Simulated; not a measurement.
Geometry relaxation, with input and output: SrHfNbO₆ (part 1 of 2)

- system: SrHfNbO₆ (9 atoms in the cell)
- method: DFT, PBE, dispersion d3bj, plane waves, PAW, Ueff = 40 eV on Nb d, no spin polarisation

The structure derives from a Materials Project entry. Some settings of this run were made unusual or wrong on purpose.

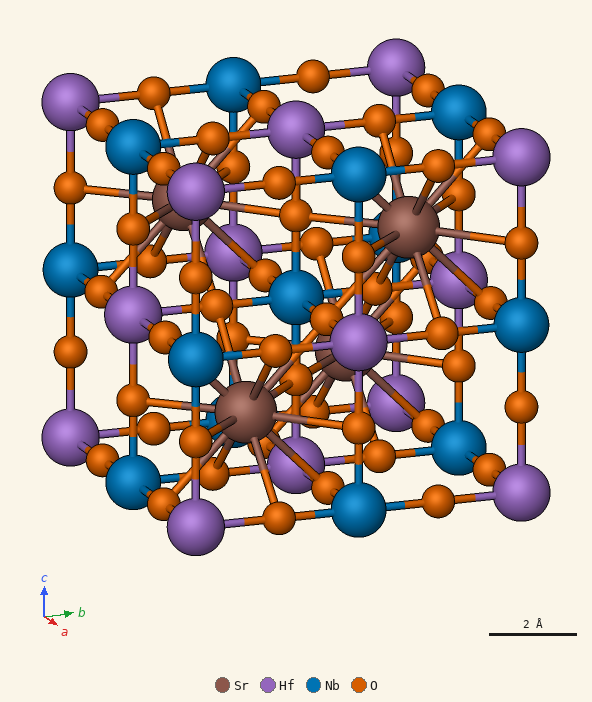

Fig. 1: The starting structure (ball-and-stick view of the cell 4 times as large as that of the calculation, set on its symmetry axes, seen slightly off an axis). An atom can appear more than once, as a periodic image.

Input file
```yaml
crystal:
  lattice:
    - [0.0, 4.042837519, 4.042837519]
    - [4.042837519, 0.0, 4.042837519]
    - [4.042837519, 4.042837519, 0.0]
  atoms:
    - { symbol: Sr, position: [0.25, 0.25, 0.25] }
    - { symbol: Hf, position: [0.0, 0.0, 0.0] }
    - { symbol: Nb, position: [0.5, 0.5, 0.5] }
    - { symbol: O, position: [0.7444803391, 0.2555196609, 0.2555196609] }
    - { symbol: O, position: [0.2555196609, 0.7444803391, 0.7444803391] }
    - { symbol: O, position: [0.7444803391, 0.7444803391, 0.2555196609] }
    - { symbol: O, position: [0.2555196609, 0.2555196609, 0.7444803391] }
    - { symbol: O, position: [0.2555196609, 0.7444803391, 0.2555196609] }
    - { symbol: O, position: [0.7444803391, 0.2555196609, 0.7444803391] }
basis:
  ecutwfc: 420
kpoints:
  mp_grid: { grid: [6, 6, 6] }
hamiltonian:
  xc: pbe
  dispersion: d3bj
  hubbard: { sites: [{ species: Nb, l: d, u_eff: 40.0 }] }
scf:
  occupations: { method: gaussian, width: 0.1 }
  max_iter: 100
output:
  forces: true
  eigenvalues: true
  stress: true
relax:
  adjacent_minimum: "off"
  f_tol: 0.025
  max_steps: 70
  cell: { stress_tol: 0.12 }
```

Launched with:
```bash
dft run input.yaml --threads 2 --pin off --max-ram 5120MiB --backend cpu --events-out ev --progress --plain --runs-dir out
```

Output
```
The last accepted step is kept in [file] (removed where the run ends without a failure and the disk answers)
Sr: projections on atomic orbitals take those of the free atom [Ar 3d10] 4s2 4p6 5s2, of charge +0.00 (hamiltonian.pseudopotentials.projection_atoms); the dataset's partial waves leave at most 2.8e-6 of an orbital's norm unspanned inside its sphere
Hf: projections on atomic orbitals take those of the free atom [Kr 4d10] 4f14 5s2 5p6 5d2 6s2, of charge +0.00 (hamiltonian.pseudopotentials.projection_atoms); the dataset's partial waves leave at most 4.9e-5 of an orbital's norm unspanned inside its sphere
Nb: projections on atomic orbitals take those of the free atom [Ar 3d10] 4s2 4p6 4d4 5s1, of charge +0.00 (hamiltonian.pseudopotentials.projection_atoms); the dataset's partial waves leave at most 4.9e-6 of an orbital's norm unspanned inside its sphere
O: projections on atomic orbitals take those of the free atom [He] 2s2 2p4, of charge +0.00 (hamiltonian.pseudopotentials.projection_atoms); the dataset's partial waves leave at most 1.9e-8 of an orbital's norm unspanned inside its sphere
Engine: dft, x86_64-unknown-linux-gnu
Pseudopotentials: kind: paw
Pseudopotential: Sr, paw, valence charge 10, recommended cutoff 420 eV (normal), Sr.paw
Pseudopotential: Hf, paw, valence charge 26, recommended cutoff 420 eV (normal), Hf.paw
Pseudopotential: Nb, paw, valence charge 13, recommended cutoff 420 eV (normal), Nb.paw
Pseudopotential: O, paw, valence charge 6, recommended cutoff 420 eV (normal), O.paw
Functional definition: PBE
  parameter kappa = 0.804
  parameter beta = 0.06672455060314922
  exchange = pbe_x(kappa = kappa, mu = beta*pi^2/3)
  correlation = pbe_c(beta = beta)
Crystal: 9 atoms, lattice volume = 132.157 Å³
Basis set: ecut = 420 eV, 2637 PW (Γ), exchange–correlation on 80×80×80 points (8 copies of the dense FFT grid, shifted against one another)
Bands: 52, of which v1, the nominal top of the filled ones, is band 43 counted from 1 (42 counted from 0)
Symmetry: 24 space group operations
Space group: F-43m (ITA 216), of the structure as read, at distance tolerance 5.1e-5 Å
k-points: 16 of 216 (time reversal used)
Non-local potential: Sr, projectors of the file, l = 0: 3, l = 1: 2, l = 2: 2
Non-local potential: Hf, projectors of the file, l = 0: 3, l = 1: 2, l = 2: 2, l = 3: 3
Non-local potential: Nb, projectors of the file, l = 0: 3, l = 1: 2, l = 2: 2, l = 3: 1
Non-local potential: O, projectors of the file, l = 0: 2, l = 1: 2, l = 2: 1
PAW form: soft (Blöchl's): semilocal exchange-correlation on the pseudo side does not see the compensation charge
PAW one-centre angular grid: Sr, 110 points (default); XC on 64 Gauss nodes
PAW one-centre angular grid: Hf, 590 points (default); XC on 64 Gauss nodes
PAW one-centre angular grid: Nb, 590 points (default); XC on 64 Gauss nodes
PAW one-centre angular grid: O, 110 points (default); XC on 64 Gauss nodes
Initial density: superposition of atomic densities (chi_scale 0.1, normalization cell, long waves of neutral atoms under a Hubbard term (reshape's long-wave potential 0.02 eV rms, cloud 2.61 Å wide))
Initial wavefunctions: pseudopotential atomic-orbital guess
Functional: x = pbe(κ = 0.804, μ = 0.2195149727645171), c = pbe(β = 0.06672455060314922)
SCF iter   1: F=—  HF=-27201.020263 eV  |F-HF|=—  |Δ(HF+E_count)|=         —  Δρ=1.01e-1  dr2=3.46e1  ethr=3.10e-3  ⟨swp⟩=8.6  Hψ=3718  notcnv=0  defer=2
preconditioner: auto → LDOS  [metal: Δε(μ)=0.047 eV  Ē_g=16.027 eV  σ=0.100 eV  W_gap=0.26  n_scr=26 (ndim 8)  ℏωp=27.6 eV  f_vac=0.075  D(μ)=7.59/eV (n_scr^D=64)  β→1.0]
SCF iter   2: F=—  HF=-27213.856705 eV  |F-HF|=—  |Δ(HF+E_count)|=    1.28e1  Δρ=1.77e-1  dr2=5.13e1  ethr=3.10e-3  ⟨swp⟩=8.9  Hψ=3261  notcnv=0  defer=34
SCF iter   3: F=—  HF=-27210.846985 eV  |F-HF|=—  |Δ(HF+E_count)|=    3.01e0  Δρ=5.91e-2  dr2=6.06e0  ethr=3.10e-3  ⟨swp⟩=4.8  Hψ=2604  notcnv=0  defer=58
SCF iter   4: F=—  HF=-27204.957362 eV  |F-HF|=—  |Δ(HF+E_count)|=    5.89e0  Δρ=4.02e-2  dr2=3.59e0  ethr=3.10e-3  ⟨swp⟩=3.6  Hψ=2194  notcnv=0  defer=58
SCF iter   5: F=—  HF=-27203.814047 eV  |F-HF|=—  |Δ(HF+E_count)|=    1.14e0  Δρ=2.34e-2  dr2=6.53e-1  ethr=3.10e-3  ⟨swp⟩=3.4  Hψ=1568  notcnv=0  defer=55
SCF iter   6: F=—  HF=-27203.659546 eV  |F-HF|=—  |Δ(HF+E_count)|=   1.55e-1  Δρ=1.11e-2  dr2=9.51e-2  ethr=7.69e-4  ⟨swp⟩=2.4  Hψ=1739  notcnv=0  defer=56
SCF iter   7: F=—  HF=-27203.653201 eV  |F-HF|=—  |Δ(HF+E_count)|=   6.35e-3  Δρ=7.42e-3  dr2=2.92e-2  ethr=1.12e-4  ⟨swp⟩=3.0  Hψ=1413  notcnv=0  defer=56
SCF iter   8: F=—  HF=-27203.655264 eV  |F-HF|=—  |Δ(HF+E_count)|=   2.06e-3  Δρ=2.79e-3  dr2=3.45e-3  ethr=3.44e-5  ⟨swp⟩=2.4  Hψ=1543  notcnv=0  defer=56
SCF iter   9: F=—  HF=-27203.656936 eV  |F-HF|=—  |Δ(HF+E_count)|=   1.67e-3  Δρ=1.32e-3  dr2=5.60e-4  ethr=4.06e-6  ⟨swp⟩=3.1  Hψ=1620  notcnv=0  defer=56
SCF iter  10: F=—  HF=-27203.657923 eV  |F-HF|=—  |Δ(HF+E_count)|=   9.87e-4  Δρ=5.26e-4  dr2=2.07e-4  ethr=6.59e-7  ⟨swp⟩=2.8  Hψ=1465  notcnv=0  defer=56
SCF iter  11: F=—  HF=-27203.657976 eV  |F-HF|=—  |Δ(HF+E_count)|=   5.25e-5  Δρ=1.93e-4  dr2=1.94e-5  ethr=2.43e-7  ⟨swp⟩=2.8  Hψ=1534  notcnv=0  defer=56
SCF iter  12: F=—  HF=-27203.657996 eV  |F-HF|=—  |Δ(HF+E_count)|=   1.99e-5  Δρ=7.97e-5  dr2=4.55e-6  ethr=2.28e-8  ⟨swp⟩=2.8  Hψ=1611  notcnv=0  defer=56
SCF iter  13: F=—  HF=-27203.658000 eV  |F-HF|=—  |Δ(HF+E_count)|=   4.60e-6  Δρ=2.52e-5  dr2=3.60e-7  ethr=5.36e-9  ⟨swp⟩=3.0  Hψ=1527  notcnv=0  defer=56
SCF iter  14: F=-27203.658001 eV  HF=-27203.658001 eV  |F-HF|=3.38e-8  |Δ(HF+E_count)|=   4.31e-7  Δρ=6.89e-6  dr2=2.11e-8  ethr=1.18e-10  ⟨swp⟩=19.1  Hψ=6016  notcnv=0
SCF 1 converged in 14 iterations: F = -27203.658001 eV  dr2 = 2.11e-8
  greatest PAW one-centre occupation: 1.000 electrons in one spin orbital (limit 2), on the Nb atom at site 2 (counted from 0), in its partial waves of l = 0
relax step   1: F+E_penalty+E_count = -27203.65800064 eV  Δ(F+E_penalty+E_count) = +0.000e0 eV  max|allowed force component| = 2.997e0 eV/Å  Δτ_max = 0.0000 Å  P = +15.968 GPa  Ω = 132.157 Å³  (14 SCF iters, dr2 threshold 1.00e-7 eV, accepted)
Crystal: 9 atoms, lattice volume = 145.550 Å³
Basis set: ecut = 420 eV, 2741 PW (Γ), exchange–correlation on 80×80×80 points (8 copies of the dense FFT grid, shifted against one another)
Initial density: handed on by an earlier stage of this run
Initial wavefunctions: those handed on with the density
iter 1 solved again at ethr=4.92e-4 eV; its pass at ethr=3.10e-3 eV (dr2=4.18e-1 eV) is discarded
SCF iter   1: F=—  HF=-27204.688894 eV  |F-HF|=—  |Δ(HF+E_count)|=         —  Δρ=1.86e-2  dr2=4.16e-1  ethr=4.92e-4  ⟨swp⟩=1.6  Hψ=5052  notcnv=0
preconditioner: auto → LDOS  [metal: Δε(μ)=0.048 eV  Ē_g=15.101 eV  σ=0.100 eV  W_gap=0.27  n_scr=26 (ndim 8)  ℏωp=26.3 eV  f_vac=0.153  D(μ)=6.71/eV (n_scr^D=58)  β→1.0]
SCF iter   2: F=—  HF=-27204.659895 eV  |F-HF|=—  |Δ(HF+E_count)|=   2.90e-2  Δρ=6.25e-3  dr2=6.88e-2  ethr=4.89e-4  ⟨swp⟩=3.4  Hψ=2430  notcnv=0  defer=18
SCF iter   3: F=—  HF=-27204.725652 eV  |F-HF|=—  |Δ(HF+E_count)|=   6.58e-2  Δρ=4.30e-3  dr2=2.23e-2  ethr=8.09e-5  ⟨swp⟩=3.2  Hψ=1988  notcnv=0  defer=18
SCF iter   4: F=—  HF=-27204.763859 eV  |F-HF|=—  |Δ(HF+E_count)|=   3.82e-2  Δρ=4.60e-3  dr2=3.62e-2  ethr=2.62e-5  ⟨swp⟩=4.1  Hψ=2279  notcnv=0  defer=34
SCF iter   5: F=—  HF=-27204.747505 eV  |F-HF|=—  |Δ(HF+E_count)|=   1.64e-2  Δρ=1.44e-3  dr2=3.07e-3  ethr=2.62e-5  ⟨swp⟩=3.1  Hψ=1774  notcnv=0  defer=34
SCF iter   6: F=—  HF=-27204.749302 eV  |F-HF|=—  |Δ(HF+E_count)|=   1.80e-3  Δρ=5.22e-4  dr2=1.10e-4  ethr=3.61e-6  ⟨swp⟩=3.5  Hψ=1810  notcnv=0  defer=40
SCF iter   7: F=—  HF=-27204.749474 eV  |F-HF|=—  |Δ(HF+E_count)|=   1.72e-4  Δρ=2.53e-4  dr2=2.78e-5  ethr=1.29e-7  ⟨swp⟩=3.6  Hψ=1989  notcnv=0  defer=42
SCF iter   8: F=—  HF=-27204.749534 eV  |F-HF|=—  |Δ(HF+E_count)|=   6.06e-5  Δρ=9.66e-5  dr2=4.12e-6  ethr=3.27e-8  ⟨swp⟩=2.2  Hψ=1456  notcnv=0  defer=42
SCF iter   9: F=—  HF=-27204.749543 eV  |F-HF|=—  |Δ(HF+E_count)|=   8.76e-6  Δρ=4.64e-5  dr2=1.05e-6  ethr=1.06e-9  ⟨swp⟩=15.6  Hψ=5217  notcnv=0
SCF iter  10: F=-27204.749544 eV  HF=-27204.749544 eV  |F-HF|=1.75e-7  |Δ(HF+E_count)|=   1.04e-6  Δρ=2.28e-5  dr2=2.87e-7  ethr=1.06e-9  ⟨swp⟩=8.0  Hψ=4158  notcnv=0
SCF 2 converged in 10 iterations: F = -27204.749544 eV  dr2 = 2.87e-7
relax step   2: F+E_penalty+E_count = -27204.74954419 eV  Δ(F+E_penalty+E_count) = -1.092e0 eV  max|allowed force component| = 3.352e-2 eV/Å  Δτ_max = 0.0661 Å  P = +0.133 GPa  Ω = 145.550 Å³  energy of the carried Pulay correction = -4.319e-2 eV  (10 SCF iters, dr2 threshold 9.00e-7 eV, accepted)
Crystal: 9 atoms, lattice volume = 145.722 Å³
iter 1 solved again at ethr=3.09e-7 eV; its pass at ethr=3.10e-3 eV (dr2=2.63e-4 eV) is discarded
SCF iter   1: F=—  HF=-27204.749227 eV  |F-HF|=—  |Δ(HF+E_count)|=         —  Δρ=2.55e-4  dr2=2.53e-4  ethr=3.09e-7  ⟨swp⟩=2.3  Hψ=3743  notcnv=0
preconditioner: auto → LDOS  [metal: Δε(μ)=0.046 eV  Ē_g=13.494 eV  σ=0.100 eV  W_gap=0.26  n_scr=26 (ndim 8)  ℏωp=25.2 eV  f_vac=0.139  D(μ)=7.03/eV (n_scr^D=58)  β→1.0]
SCF iter   2: F=—  HF=-27204.749182 eV  |F-HF|=—  |Δ(HF+E_count)|=   4.45e-5  Δρ=2.24e-4  dr2=9.78e-5  ethr=2.98e-7  ⟨swp⟩=2.7  Hψ=1544  notcnv=0
SCF iter   3: F=—  HF=-27204.749159 eV  |F-HF|=—  |Δ(HF+E_count)|=   2.25e-5  Δρ=9.05e-5  dr2=1.61e-5  ethr=1.15e-7  ⟨swp⟩=3.1  Hψ=1653  notcnv=0
SCF iter   4: F=—  HF=-27204.749140 eV  |F-HF|=—  |Δ(HF+E_count)|=   1.92e-5  Δρ=5.91e-5  dr2=4.55e-6  ethr=1.89e-8  ⟨swp⟩=2.8  Hψ=1493  notcnv=0
SCF iter   5: F=—  HF=-27204.749141 eV  |F-HF|=—  |Δ(HF+E_count)|=   1.16e-6  Δρ=4.07e-5  dr2=1.13e-6  ethr=5.35e-9  ⟨swp⟩=2.1  Hψ=1238  notcnv=0
SCF iter   6: F=—  HF=-27204.749142 eV  |F-HF|=—  |Δ(HF+E_count)|=   4.44e-7  Δρ=2.09e-5  dr2=1.55e-7  ethr=1.33e-9  ⟨swp⟩=3.0  Hψ=1557  notcnv=0
SCF iter   7: F=-27204.749142 eV  HF=-27204.749142 eV  |F-HF|=3.45e-8  |Δ(HF+E_count)|=   1.10e-7  Δρ=9.19e-6  dr2=3.09e-8  ethr=8.26e-11  ⟨swp⟩=8.4  Hψ=4331  notcnv=0
SCF 3 converged in 7 iterations: F = -27204.749142 eV  dr2 = 3.09e-8
relax step   3: F+E_penalty+E_count = -27204.74914201 eV  Δ(F+E_penalty+E_count) = +4.022e-4 eV  max|allowed force component| = 8.366e-3 eV/Å  Δτ_max = 0.0010 Å  P = -0.046 GPa  Ω = 145.722 Å³  energy of the carried Pulay correction = -4.372e-2 eV  (7 SCF iters, dr2 threshold 7.02e-8 eV, accepted)
Initial wavefunctions: pseudopotential atomic-orbital guess (no wavefunctions were taken with the density)
iter 1 solved again at ethr=3.64e-6 eV; its pass at ethr=3.10e-3 eV (dr2=3.10e-3 eV) is discarded
SCF iter   1: F=—  HF=-27204.822408 eV  |F-HF|=—  |Δ(HF+E_count)|=         —  Δρ=1.01e-3  dr2=2.37e-4  ethr=3.64e-6  ⟨swp⟩=4.1  Hψ=6715  notcnv=0
preconditioner: auto → LDOS  [metal: Δε(μ)=0.047 eV  Ē_g=13.497 eV  σ=0.100 eV  W_gap=0.26  n_scr=26 (ndim 8)  ℏωp=25.2 eV  f_vac=0.138  D(μ)=7.03/eV (n_scr^D=58)  β→1.0]
SCF iter   2: F=—  HF=-27204.823308 eV  |F-HF|=—  |Δ(HF+E_count)|=   8.99e-4  Δρ=3.32e-4  dr2=6.90e-5  ethr=2.79e-7  ⟨swp⟩=3.0  Hψ=1830  notcnv=0
SCF iter   3: F=—  HF=-27204.823345 eV  |F-HF|=—  |Δ(HF+E_count)|=   3.76e-5  Δρ=2.34e-4  dr2=3.34e-5  ethr=8.12e-8  ⟨swp⟩=2.5  Hψ=1555  notcnv=0
SCF iter   4: F=—  HF=-27204.823326 eV  |F-HF|=—  |Δ(HF+E_count)|=   1.90e-5  Δρ=1.33e-4  dr2=5.14e-6  ethr=3.93e-8  ⟨swp⟩=2.8  Hψ=1506  notcnv=0
SCF iter   5: F=—  HF=-27204.823328 eV  |F-HF|=—  |Δ(HF+E_count)|=   1.33e-6  Δρ=6.20e-5  dr2=1.28e-6  ethr=6.05e-9  ⟨swp⟩=3.1  Hψ=1802  notcnv=0
SCF iter   6: F=—  HF=-27204.823330 eV  |F-HF|=—  |Δ(HF+E_count)|=   1.79e-6  Δρ=2.20e-5  dr2=1.84e-7  ethr=1.51e-9  ⟨swp⟩=2.7  Hψ=1670  notcnv=0
SCF iter   7: F=—  HF=-27204.823330 eV  |F-HF|=—  |Δ(HF+E_count)|=   7.10e-8  Δρ=9.93e-6  dr2=3.62e-8  ethr=2.17e-10  ⟨swp⟩=2.4  Hψ=1397  notcnv=0
SCF iter   8: F=—  HF=-27204.823330 eV  |F-HF|=—  |Δ(HF+E_count)|=   2.60e-8  Δρ=3.70e-6  dr2=4.92e-9  ethr=4.26e-11  ⟨swp⟩=2.8  Hψ=1760  notcnv=0
SCF iter   9: F=—  HF=-27204.823330 eV  |F-HF|=—  |Δ(HF+E_count)|=   1.58e-8  Δρ=1.38e-6  dr2=8.16e-10  ethr=5.79e-12  ⟨swp⟩=2.6  Hψ=1549  notcnv=0
SCF iter  10: F=-27204.823330 eV  HF=-27204.823330 eV  |F-HF|=6.91e-11  |Δ(HF+E_count)|=   2.39e-9  Δρ=4.19e-7  dr2=1.14e-10  ethr=1.00e-12  ⟨swp⟩=8.7  Hψ=3929  notcnv=0
SCF 4 converged in 10 iterations: F = -27204.823330 eV  dr2 = 1.14e-10
relax step   4: F+E_penalty+E_count = -27204.82332962 eV  Δ(F+E_penalty+E_count) = -7.419e-2 eV  max|allowed force component| = 3.150e-3 eV/Å  Δτ_max = 0.0000 Å  P = +0.755 GPa  Ω = 145.722 Å³  stress off target by 7.55e-1 GPa  SCF on the basis re-selected at this cell (its energy is not comparable with the rows above)  (10 SCF iters)
basis re-selected at this cell: Δ(F+E_penalty+E_count) = -7.419e-2 eV, ΔP = +0.801 GPa vs the last step (what re-selecting the basis moved, of the pressure what is left beyond the Pulay correction that the steps carried, after the strain that the cell walked since its last selection, with what the two solves' SCF thresholds leave and, on support functions, any second-order correction that the steps lacked; it is no measure of the basis error at this ecutwfc). This SCF's stress stands 7.55e-1 GPa from its target on what of the cell is left free (relax.cell.stress_tol is 1.20e-1 GPa) and its largest allowed force component is 3.15e-3 eV/Å (relax.f_tol is 2.50e-2 eV/Å): not within both, so this SCF does not close the relaxation
Crystal: 9 atoms, lattice volume = 146.430 Å³
Basis set: ecut = 420 eV, 2837 PW (Γ), exchange–correlation on 80×80×80 points (8 copies of the dense FFT grid, shifted against one another)
iter 1 solved again at ethr=2.09e-6 eV; its pass at ethr=3.10e-3 eV (dr2=1.78e-3 eV) is discarded
SCF iter   1: F=—  HF=-27204.823490 eV  |F-HF|=—  |Δ(HF+E_count)|=         —  Δρ=8.35e-4  dr2=1.73e-3  ethr=2.09e-6  ⟨swp⟩=2.6  Hψ=3861  notcnv=0
preconditioner: auto → LDOS  [metal: Δε(μ)=0.047 eV  Ē_g=13.468 eV  σ=0.100 eV  W_gap=0.26  n_scr=50 (ndim 8)  ℏωp=25.1 eV  f_vac=0.139  D(μ)=7.06/eV (n_scr^D=58)  β→1.0]
SCF iter   2: F=—  HF=-27204.823164 eV  |F-HF|=—  |Δ(HF+E_count)|=   3.26e-4  Δρ=5.37e-4  dr2=5.92e-4  ethr=2.03e-6  ⟨swp⟩=3.1  Hψ=1563  notcnv=0
SCF iter   3: F=—  HF=-27204.823094 eV  |F-HF|=—  |Δ(HF+E_count)|=   6.99e-5  Δρ=2.51e-4  dr2=1.02e-4  ethr=6.96e-7  ⟨swp⟩=2.9  Hψ=1732  notcnv=0
SCF iter   4: F=—  HF=-27204.823088 eV  |F-HF|=—  |Δ(HF+E_count)|=   5.75e-6  Δρ=1.75e-4  dr2=2.39e-5  ethr=1.19e-7  ⟨swp⟩=2.5  Hψ=1506  notcnv=0
SCF iter   5: F=—  HF=-27204.823115 eV  |F-HF|=—  |Δ(HF+E_count)|=   2.66e-5  Δρ=1.21e-4  dr2=1.23e-5  ethr=2.82e-8  ⟨swp⟩=3.0  Hψ=1650  notcnv=0
SCF iter   6: F=—  HF=-27204.823124 eV  |F-HF|=—  |Δ(HF+E_count)|=   8.59e-6  Δρ=5.78e-5  dr2=1.41e-6  ethr=1.44e-8  ⟨swp⟩=3.0  Hψ=1651  notcnv=0
SCF iter   7: F=-27204.823126 eV  HF=-27204.823125 eV  |F-HF|=3.47e-7  |Δ(HF+E_count)|=   1.61e-6  Δρ=2.70e-5  dr2=2.78e-7  ethr=1.06e-9  ⟨swp⟩=10.8  Hψ=4547  notcnv=0
SCF 5 converged in 7 iterations: F = -27204.823126 eV  dr2 = 2.78e-7
relax step   5: F+E_penalty+E_count = -27204.82312560 eV  Δ(F+E_penalty+E_count) = +2.040e-4 eV  max|allowed force component| = 1.724e-2 eV/Å  Δτ_max = 0.0000 Å  P = +0.156 GPa  Ω = 146.430 Å³  energy of the carried Pulay correction = -2.212e-3 eV  (7 SCF iters, dr2 threshold 9.00e-7 eV, accepted)
Crystal: 9 atoms, lattice volume = 146.641 Å³
iter 1 solved again at ethr=1.21e-7 eV; its pass at ethr=3.10e-3 eV (dr2=1.03e-4 eV) is discarded
SCF iter   1: F=—  HF=-27204.822581 eV  |F-HF|=—  |Δ(HF+E_count)|=         —  Δρ=2.49e-4  dr2=1.00e-4  ethr=1.21e-7  ⟨swp⟩=3.1  Hψ=4362  notcnv=0
preconditioner: auto → LDOS  [metal: Δε(μ)=0.047 eV  Ē_g=13.467 eV  σ=0.100 eV  W_gap=0.26  n_scr=50 (ndim 8)  ℏωp=25.1 eV  f_vac=0.139  D(μ)=7.08/eV (n_scr^D=58)  β→1.0]
SCF iter   2: F=—  HF=-27204.822566 eV  |F-HF|=—  |Δ(HF+E_count)|=   1.49e-5  Δρ=1.18e-4  dr2=2.56e-5  ethr=1.18e-7  ⟨swp⟩=2.9  Hψ=1525  notcnv=0
SCF iter   3: F=—  HF=-27204.822574 eV  |F-HF|=—  |Δ(HF+E_count)|=   8.60e-6  Δρ=7.51e-5  dr2=8.27e-6  ethr=3.01e-8  ⟨swp⟩=3.1  Hψ=1698  notcnv=0
SCF iter   4: F=—  HF=-27204.822578 eV  |F-HF|=—  |Δ(HF+E_count)|=   3.77e-6  Δρ=5.47e-5  dr2=2.44e-6  ethr=9.73e-9  ⟨swp⟩=3.0  Hψ=1681  notcnv=0
SCF iter   5: F=—  HF=-27204.822579 eV  |F-HF|=—  |Δ(HF+E_count)|=   4.95e-7  Δρ=4.03e-5  dr2=2.05e-6  ethr=2.87e-9  ⟨swp⟩=2.6  Hψ=1479  notcnv=0
SCF iter   6: F=—  HF=-27204.822579 eV  |F-HF|=—  |Δ(HF+E_count)|=   4.47e-7  Δρ=1.76e-5  dr2=2.16e-7  ethr=2.41e-9  ⟨swp⟩=3.1  Hψ=1637  notcnv=0
SCF iter   7: F=-27204.822579 eV  HF=-27204.822579 eV  |F-HF|=2.57e-8  |Δ(HF+E_count)|=   1.73e-7  Δρ=7.06e-6  dr2=2.14e-8  ethr=7.15e-11  ⟨swp⟩=6.7  Hψ=5070  notcnv=0
SCF 6 converged in 7 iterations: F = -27204.822579 eV  dr2 = 2.14e-8
relax step   6: F+E_penalty+E_count = -27204.82257916 eV  Δ(F+E_penalty+E_count) = +5.464e-4 eV  max|allowed force component| = 8.527e-4 eV/Å  Δτ_max = 0.0006 Å  P = -0.008 GPa  Ω = 146.641 Å³  energy of the carried Pulay correction = -2.886e-3 eV  (7 SCF iters, dr2 threshold 6.08e-8 eV, accepted)
iter 1 solved again at ethr=2.84e-6 eV; its pass at ethr=3.10e-3 eV (dr2=2.42e-3 eV) is discarded
```

The run behind this (9 atoms in its input) took 39 s on 2 threads of Intel Xeon Platinum 8581C (Emerald Rapids), with a peak memory of 0.62 GiB. The host was shared, and the program was a development build.
